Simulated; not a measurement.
# The substitutional impurity Tl_Zn in ZnS (F-43m) at charge +1, part 2 of 2

Aim: the structure, spin and electronic states of Tl_Zn in ZnS (F-43m) with charge +1. The model is a cell of 54 host atoms with 1 Zn taken out and 1 Tl put in.

Plane-wave PAW DFT, r2SCAN; relaxation and single points of a defect supercell at fixed charge in a uniform background.

So far: Starting point; Geometry, r2SCAN.

### 3. Levels and charges at this geometry

Level of this step: plane-wave PAW DFT, r2SCAN; single point of a charged defect supercell on the structure relaxed with r2SCAN; PAW set soft_1.

Defect states can disperse in a cell of this size, so the energy is taken again at a 2×2×2 shifted mesh, on the relaxed structure. This run also reports how far each state near the gap is spread.

The sampling is now a 2×2×2 shifted mesh.

Input file qp1.point/input.yaml:

```yaml
crystal:
  checkpoint: "../qp1.relax.run"
  host: checkpoint
total_charge: 1
basis:
  ecutwfc: 500
  xc_grid: 2
hamiltonian:
  xc: r2scan
  pseudopotentials: { kind: paw, paw: { folder: soft_1 } }
kpoints:
  mp_grid: { grid: [2, 2, 2], shift: [0.5, 0.5, 0.5] }
scf:
  occupations: { method: fermi_dirac, width: 0.01 }
  max_iter: 60
output:
  forces: true
  eigenvalues: true
  charged_corrections:
    epsilon: 6.09
    static_epsilon: 9.21
    defect_position: [0.666667, 0.333333, 0.666667]
  eigenstates: { localisation: true }
  populations: true
  band_densities: [{ bands: [v1, v1] }, { bands: [c1, c1] }]
  write_density: true
  write_potential: true
  volumetric_format: npy
checkpoint:
  read: "../qp1.relax.run"
  write: "../qp1.point.run"
  compress: false
  write_wavefunctions: false
  write_every: 100000
```

Launch:

```console
> dft run input.yaml --threads 4 --pin off --max-ram 15073MiB --backend cpu --events-out ev --progress --plain --runs-dir out
```

Numbers of over 12 decimals in the logs are rounded to 6 here.

The program printed:

```text
[...]
crystal.checkpoint: the structure is that of <dir>, a `relax` run, at its step 7: its result, under r2scan at a charge of 1 e; 54 atoms read, 0 with a starting moment; crystal.structure_sha256 for this input is
[...]
Crystal: 54 atoms, lattice volume = 1057.178 Å³
Basis set: ecut = 500 eV, 26813 PW (Γ), exchange–correlation on 180×180×180 points (8 copies of the dense FFT grid, shifted against one another)
Bands: 297, of which v1, the nominal top of the filled ones, is band 243 counted from 1 (242 counted from 0)
Symmetry: 1 space group operations
[...]
k-points: 4 of 8 (time reversal used)
[...]
SCF iter   8: F=-122442.897873 eV  HF=-122442.897873 eV  |F-HF|=8.35e-8  |Δ(HF+E_count)|=   2.11e-9  Δρ=3.34e-6  dr2=6.12e-8  dr2_τ=1.05e-9  ethr=2.06e-11  ⟨swp⟩=20.0  Hψ=13417  notcnv=0
SCF 1 converged in 8 iterations: F = -122442.897873 eV  dr2 = 6.12e-8
[...]
SCF converged after 8 iterations
Free energy (F): -122442.897873 eV
[...]
Internal energy: -122442.897873 eV  (E = F + TS)
E sigma→0 (E₀):  -122442.897873 eV
Fermi energy:    6.774074 eV
[...]
--- Forces (eV/Å), atoms counted from 1 ---
  atom   1  Zn     0.02943141     0.02292137     0.03022688
  atom   2  S     -0.03092052     0.00179318    -0.02898107
  [... 8 atoms left out ...]
  atom  11  Zn     0.02375866     0.02711304     0.02759940
  [... 10 atoms left out ...]
  atom  22  S      0.02591964     0.01787041     0.02437720
  [... 1 atom left out ...]
  atom  24  S     -0.01320592    -0.01876869    -0.13652982
  atom  25  Zn     0.00890217     0.03134374     0.04266511
  [... 2 atoms left out ...]
  atom  28  S     -0.02187381    -0.13502453    -0.02228406
  [... 6 atoms left out ...]
  atom  35  Zn     0.00703471     0.04408419     0.02981855
  [... 4 atoms left out ...]
  atom  40  S     -0.13781628    -0.01939380    -0.01125260
  [... 2 atoms left out ...]
  atom  43  Zn     0.02693937     0.02754080     0.02491277
  [... 3 atoms left out ...]
  atom  47  Tl     0.03508290     0.03228971     0.03233494
  [... 5 atoms left out ...]
  atom  53  Zn     0.02773881     0.02636201     0.02867058
  [... 1 atom left out ...]
  max |Σ_I F_I| component: 8.72e-4 eV/Å
--- Charged-cell corrections in eV (Makov–Payne, q = +1.000 e, ε = 6.090 of the electrons, 9.210 with the ions) ---
[...]
E_corr1          = +0.335193  (monopole, q²α_M/2εL)
  F Makov-Payne    = n/a  (the rows are of the electrons' constant alone; dft place-levels tells what screens the charge)
[...]
--- Band table (eV) ---
[...]
[... further k-points left out ...]
--- Löwdin populations: 54 sites ---
  site symbol       q [e]
     0     Zn     10.6702
     1      S      7.1210
  [... 8 atoms left out ...]
    10     Zn     10.6659
  [... 10 atoms left out ...]
    21      S      6.7881
  [... 1 atom left out ...]
    23      S      6.8028
    24     Zn     10.6664
  [... 2 atoms left out ...]
    27      S      6.8026
  [... 6 atoms left out ...]
    34     Zn     10.6664
  [... 4 atoms left out ...]
    39      S      6.8025
  [... 2 atoms left out ...]
    42     Zn     10.6659
  [... 3 atoms left out ...]
    46     Tl     12.7106
  [... 5 atoms left out ...]
    52     Zn     10.6659
  [... 1 atom left out ...]
  spilling = 0.010133 (of n_electrons = 486.000000)
--- Band densities, each state counted as filled ---
  window                                       electrons  max residual (eV)  cut levels
  bands: [v1, v1]                               2.000000             3.0e-9           1
  bands: [c1, c1]                               2.000000             1.7e-4           0
```

Wall time 3.5 min (4 threads of Arm Neoverse V1, shared host); peak memory 7.1 GiB; 13 min of CPU time.

Under r2SCAN at a 2×2×2 shifted mesh the largest force component on this structure is 0.14 eV/Å, so it isn't at rest in these settings.

States next to the filling edge at the first k-point, on the run's own zero (eigenstates.tsv). The participation number counts the atoms that a state is spread over, of 54; bands count from 0.

| spin | band | energy (eV) | occupation | participation | largest share on | share |
| --- | --- | --- | --- | --- | --- | --- |
| both | 237 | 5.072 | 2.00 | 36.1 | S6 | 0.04 |
| both | 238 | 5.199 | 2.00 | 41.6 | S14 | 0.04 |
| both | 239 | 5.279 | 2.00 | 42.6 | S54 | 0.03 |
| both | 240 | 5.279 | 2.00 | 42.6 | S2 | 0.03 |
| both | 241 | 5.702 | 2.00 | 40.7 | S18 | 0.04 |
| both | 242 | 5.703 | 2.00 | 40.6 | S8 | 0.04 |
| both | 243 | 7.839 | 0.00 | 7.0 | Tl47 | 0.28 |
| both | 244 | 9.055 | 0.00 | 51.3 | Zn3 | 0.03 |
| both | 245 | 9.681 | 0.00 | 47.3 | Zn45 | 0.03 |
| both | 246 | 9.832 | 0.00 | 44.4 | Zn21 | 0.05 |
| both | 247 | 9.915 | 0.00 | 48.9 | Tl47 | 0.04 |

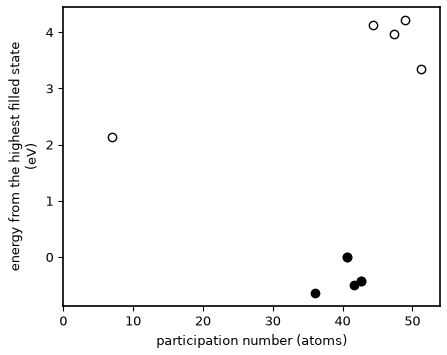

States next to the filling edge at the first k-point: energy against spread. Filled marks are occupied, open marks empty.

Under r2SCAN at the first k-point of a 2×2×2 shifted mesh, the highest filled state is spread over 41 of 54 atoms, and the lowest empty one, 2.14 eV above it, is spread over 7 of 54 atoms.

Valence electrons by atom (Löwdin), nearest atoms first, with the excess over far atoms of the same element, which can also hold differences between inequivalent host sites (the log counts sites from 0):

| atom | distance from the centre (Å) | electrons | excess |
| --- | --- | --- | --- |
| Tl47 | 0.06 | 12.711 | - |
| S24 | 2.49 | 6.803 | -0.319 |
| S28 | 2.49 | 6.803 | -0.320 |
| S40 | 2.50 | 6.802 | -0.320 |
| S22 | 2.56 | 6.788 | -0.334 |
| Zn53 | 3.87 | 10.666 | -0.005 |
| Zn43 | 3.87 | 10.666 | -0.005 |
| Zn25 | 3.87 | 10.666 | -0.004 |

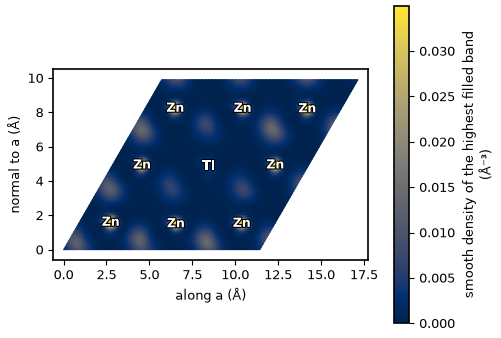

Smooth density of the highest filled band in the ac plane at fractional y = 0.333, through the centre, with atoms of Zn and Tl within 0.45 Å of it.

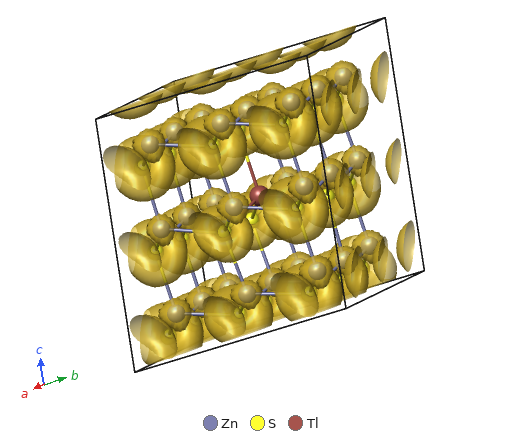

Surface of smooth density of the highest filled band = 0.0038 Å⁻³, which holds about 70 % of the integral of its size.

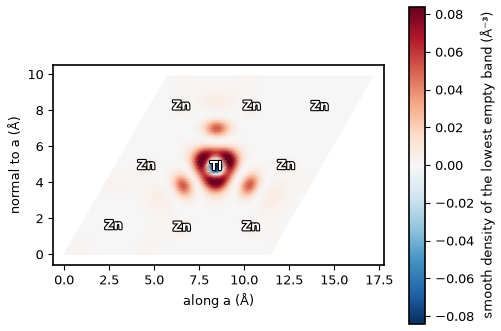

Smooth density of the lowest empty band in the ac plane at fractional y = 0.333, through the centre, with atoms of Zn and Tl within 0.45 Å of it.

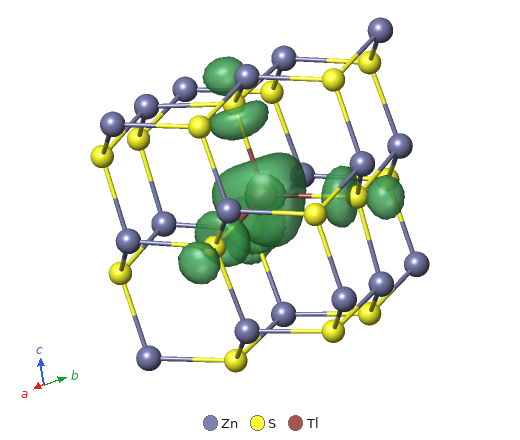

Surfaces of smooth density of the lowest empty band = ±0.037 Å⁻³, which hold about 50 % of the integral of its size. The two colours are the two signs. Atoms within 5.5 Å of the centre are drawn.

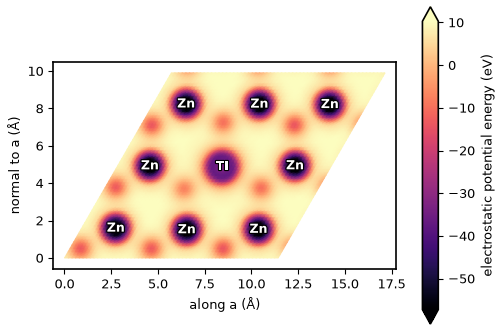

Electrostatic potential energy in the ac plane at fractional y = 0.333, through the centre, with atoms of Zn and Tl within 0.45 Å of it. With pseudopotentials it is smooth inside the atoms' cores, unlike the true potential.

### 4. Results

```
charge                                                                 : +1
total moment                                                           : none, the run has no spin polarisation
energy gained in the first finished relaxation of this state as set up : 1.74 eV, from the randomly displaced start
largest displacement from the ideal sites                              : 0.22 Å
neighbours of Tl47                                                     : S 2.50, S 2.51, S 2.52, S 2.52, Zn 3.85, Zn 3.85, Zn 3.85, Zn 3.87, Zn 3.87, Zn 3.87, Zn 3.87, Zn 3.87, Zn 3.87 Å
correction by place-levels, image charge and alignment (r2SCAN)        : 0.38 eV
move of Tl47 off its site                                              : 0.05 Å
highest filled state at the first k-point                              : spread over 41 of 54 atoms
lowest empty state at the first k-point                                : 2.14 eV above it, spread over 7 of 54 atoms
```

**Reading.** At charge +1 the cell relaxes by 1.74 eV from its start (a figure that depends in part on that start) in its first finished relaxation; after the last one (r2SCAN) atoms stand up to 0.22 Å from the ideal sites; at the first k-point the highest filled state is spread over 41 of 54 atoms and the lowest empty one lies 2.14 eV above it. place-levels (r2SCAN) holds charge +1 at 0 μB (lowest) and 2 μB (1.99 eV over the lowest), and puts (+1/0) at 1.78 eV above the valence top, with a gap of 2.70 eV. The energy fell by 1.744 eV from the randomly displaced start; against the sites as typed, S22 ends farthest off, by 0.22 Å, once the mean shift is taken out. Against a neutral run at the same places, place-levels reads the difference in charge as narrow (0.60 Å where it is widest against the cell, wide from 1.62 Å); the carrier so read can be that of either run. Limits: r2SCAN makes the gap too small and tends to spread out bound carriers; spin–orbit coupling, which can matter with heavy atoms, is left out; force components of up to 0.14 eV/Å remain in a run at the final settings.

[Logs are printed without paths, hosts, clocks, repeated set-up lines and the standing remarks that a program may print on its own settings, such as how far it seeks lower states.]

[Hosts, paths, dates, database ids (printed as entryN), source tags and the programs' standing remarks are cut or masked in the printed files.]

[A defect's name tells the site on which it was built; relaxed atoms can leave that site.]

[For some hosts the program warned that the k-mesh of the response run may be too coarse for force constants and the static dielectric constant; such warnings are not shown here.]
